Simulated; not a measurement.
# Elastic response of a frame of Al2O3 from 2000 K with crystalline order left by the classical run (150 atoms): runs compared

How stiff is a frame of Al2O3 from 2000 K with crystalline order left by the classical run (150 atoms), and how do its levels respond to strain?

Computed with an electronic-structure code: Kohn-Sham DFT, RPBE, PAW (set soft_1), plane waves.

## Step 1: The cell as built

The cell holds 150 atoms: 60 Al and 90 O. Cell: a = 11.325 Å, b = 11.325 Å, c = 11.325 Å, α = 90.0°, β = 90.0°, γ = 90.0°. It derives from Al2O3. 150 atoms (60 Al, 90 O) placed at random at 3 g/cm³, melted at 5000 K for 10 ps at fixed volume with the Morse and Coulomb pair potential with partial charges (Pedone, Malavasi, Menziani, Cormack and Segre, J. Phys. Chem. B 110, 11780 (2006)). Snapshot at the end of a hold of 10 ps at 2000 K and zero pressure.

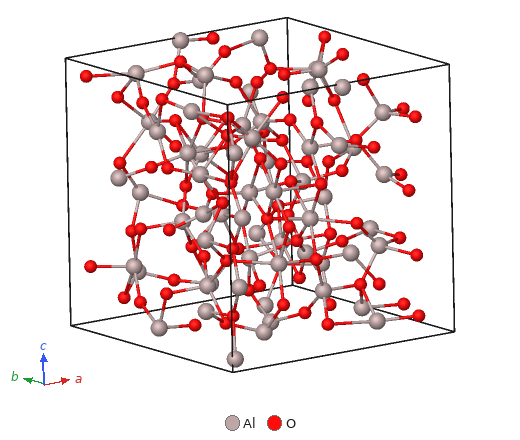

The cell as built. Bonds to atoms that aren't drawn are left out. Some periodic images of atoms are drawn too.

What the set-up can't give: The starting topology of bonds comes from the classical model, and needn't be the one that DFT or experiment would give. Sampling is at Γ alone.

## Step 2: The reference run

The reference is a single point at the end of the relaxation.

Every strained cell starts from the geometry of this run, and its atoms are relaxed with the cell held.

Its input, with most atom lines left out:

```yaml
crystal:
  lattice:
    - [11.617, 0.13446, -0.07708]
    - [0.13446, 11.22665, 0.4406]
    - [-0.07708, 0.4406, 11.31989]
  atoms:
    - { symbol: Al, position: [0.30991, 0.93945, 0.71555] }
    - { symbol: Al, position: [0.30509, 0.982, 0.18855] }
    - { symbol: Al, position: [0.29842, 0.65181, 0.39077] }
    - { symbol: Al, position: [0.81387, 0.95833, 0.72551] }
    - { symbol: Al, position: [0.81306, 0.9459, 0.23289] }
    - { symbol: Al, position: [0.23061, 0.4254, 0.17178] }
    - { symbol: Al, position: [0.58173, 0.28994, 0.69485] }
    [... atom lines 8 to 150 left out ...]
kpoints:
  mp_grid: { grid: [1, 1, 1] }
hamiltonian:
  xc: rpbe
  pseudopotentials: { kind: paw, paw: { folder: soft_1 } }
scf:
  occupations: { method: fermi_dirac, width: 0.172 }
output:
  forces: true
  stress: true
  populations: true
  dos:
    method: { smearing: { sigma: 0.08 } }
    de: 0.1
    projected: { site_lists: { Al: [Al], O: [O] } }
  eigenvalues: true
  write_density: true
  write_potential: true
  volumetric_format: npy
  elf: true
```

```
free energy per atom   : -559.0287 eV/atom
r.m.s. force component : 0.00214 eV/Å
pressure               : 0.002785 GPa
```

Filled and empty levels are parted by 3.41 eV (at Γ alone); a semilocal functional tends to put such gaps too low. In a disordered cell it changes from sample to sample, and tail or defect levels can set it.

## Step 3: The runs

Each row is one run, on 4 threads of Arm Neoverse V2, shared host. The free energy is the program's total, comparable only between runs with the same functional, potentials and atoms.

```tsv
run	atoms	outcome	ionic steps, all passes	free energy (eV)	time	host memory (GiB)
Single point at the start	150	converged	-	-83795.908	19 s	2.1
Cell and atoms relaxed	150	converged	22	-83854.309	6.8 min	2.2
Single point at the relaxed geometry	150	converged	-	-83854.309	35 s	2.2
Volume -3 %	150	converged	6	-83853.813	2.2 min	2.1
Volume +3 %	150	converged	6	-83853.929	2.4 min	2.2
Volume -6 %	150	converged	6	-83852.016	2.2 min	2.1
Volume +6 %	150	converged	12	-83852.972	4.8 min	2.3
Volume -10 %	150	converged	7	-83846.977	2.4 min	2.0
Stretched by 1 % along x	150	converged	6	-83854.245	2.2 min	2.2
Compressed by 1 % along x	150	converged	6	-83854.402	2.3 min	2.2
Sheared by 2 % in xy	150	converged	6	-83854.252	2.2 min	2.2
```

In some runs the program notes that the SCF threshold is loose for the stress.

## Step 4: Pressure against volume

Atoms are relaxed at each volume, in the scaled cell.

```tsv
volume change (%)	volume (Å³/atom)	energy change (meV/atom)	pressure (GPa)	largest move on relaxing (Å)	bonds	gap (eV)
-10	8.843	48.88	18.45	0.59	341	4.18
-6	9.236	15.29	9.32	0.52	337	3.95
-3	9.531	3.31	3.96	0.34	332	3.58
+0	9.825	0.00	0.00	-	325	3.41
+3	10.120	2.53	-2.58	0.27	313	3.31
+6	10.415	8.91	-4.94	0.67	302	3.37
```

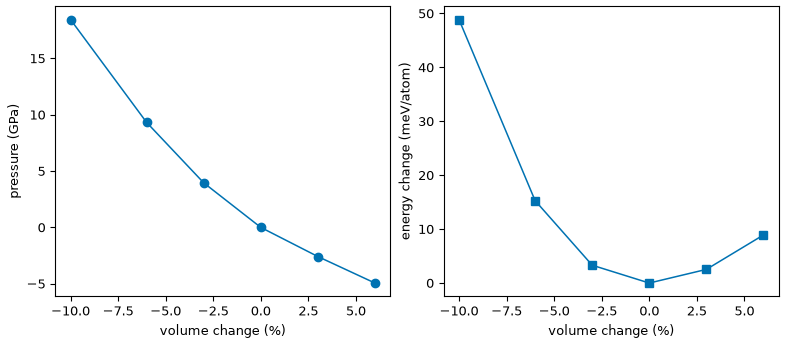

Pressure and energy against volume.

## Step 5: Uniaxial strain and shear

Stress (GPa, compression positive) less that of the relaxed cell, atoms relaxed:

```tsv
strain	xx	yy	zz	xy	energy change (meV/atom)
stretched by 1 % along x	-1.352	-0.585	-0.574	-0.438	0.43
compressed by 1 % along x	1.046	2.281	1.035	0.287	-0.62
sheared by 2 % in xy	-1.140	1.214	0.735	-1.931	0.38
```

## Step 6: Outcome

The bulk modulus, from the slope of pressure against ln V over the three points nearest the relaxed volume, is 109 GPa; a quadratic over all points gives a pressure derivative of about 9.7. The count of bonds runs from 302 to 341 over the series, so at some points contacts cross the cutoffs. At -10 %, -6 % and +6 % some atom moved by over 0.5 Å on relaxing, so those points may sit in another local minimum. The gap goes from 4.18 eV at the smallest volume to 3.37 eV at the largest, -5.5 eV per unit of ln V by a straight line, not monotonically (lowest 3.31, highest 4.18 eV), on the run's k-points. Stretch and compression disagree (xx stress changes of -1.35 and 1.05 GPa), so C11 is only a mean of unlike responses. The cell compressed by 1 % along x ends below the relaxed cell in energy, so the reference wasn't the lowest nearby minimum and the moduli are doubtful. In the Cartesian axes of the cell, finite differences give C11 = 120, C12 = 143, C13 = 80.4 and C66 = 96.6 GPa (the shear of 2 % is the engineering strain, εxy = 0.01). An off-diagonal constant as large as C11 can't hold in a stable isotropic solid; here it points to a strained cell that relaxed into another minimum, so these constants aren't elastic ones.

**Limits.** The reference ran with fermi-dirac smearing of 0.172 eV, but 8 of the 8 strained cells with fixed occupations. Strains are finite and relaxations stop at the force tolerance of the input, which can leave moduli too stiff; they are those of a static cell at zero temperature. Volumes are changed with the cell's shape held, so in an anisotropic solid the modulus lies over the one under free hydrostatic load. The program notes that the SCF threshold of the relaxations is loose for the stress.

The DFT runs together took 28 min of wall time.

[Logs are printed without paths, hosts, clocks, repeated set-up lines and the standing remarks that a program may print on its own settings, such as how far it seeks lower states.]

[Hosts, paths, dates, database ids (printed as entryN), source tags and the programs' standing remarks are cut or masked in the printed files.]
